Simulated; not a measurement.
# Band structure of PbSe

Clausthalite (PbSe) (space group Fm3̄m, No. 225); a = 6.121 Å. The plot shows bands taken from a PBE calculation by the program (a plane-wave cutoff of 420 eV and 6 × 6 × 6 k-points). Dots are the computed points. Zero is the top of the valence band.

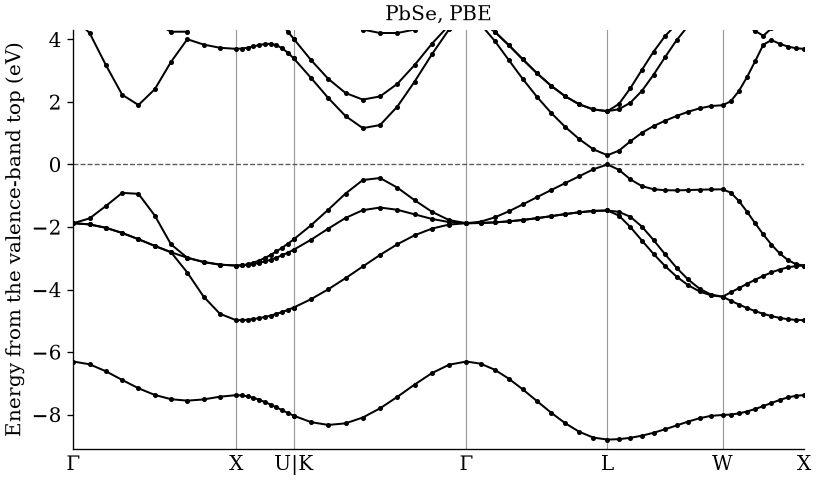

Both band edges lie at L on this path. The smallest gap on the path, 0.30 eV, is a vertical one to within 0.01 eV. The top valence bands (3 of them) reach down to −5.0 eV. A gap of 1.3 eV parts them from the next set. The run leaves out spin–orbit coupling, which for Pb splits and shifts bands noticeably.

| point | highest filled (eV) | lowest empty (eV) | difference (eV) |
| --- | --- | --- | --- |
| Γ | −1.88 | 4.72 | 6.60 |
| X | −3.23 | 3.70 | 6.93 |
| U | −2.40 | 3.39 | 5.79 |
| K | −2.40 | 3.39 | 5.79 |
| L | 0.00 | 0.30 | 0.30 |
| W | −0.80 | 1.90 | 2.69 |

Some of these levels lie outside the frame of the plot.

The run (SCF and bands, PBE, PbSe, 2 atoms, k-mesh 6×6×6, cutoff 420 eV) took 5.1 s on 1 × NVIDIA H100 80GB HBM3 (shared by up to 6 runs) with 3 threads of AMD EPYC 7R13 (Zen 3), shared host.
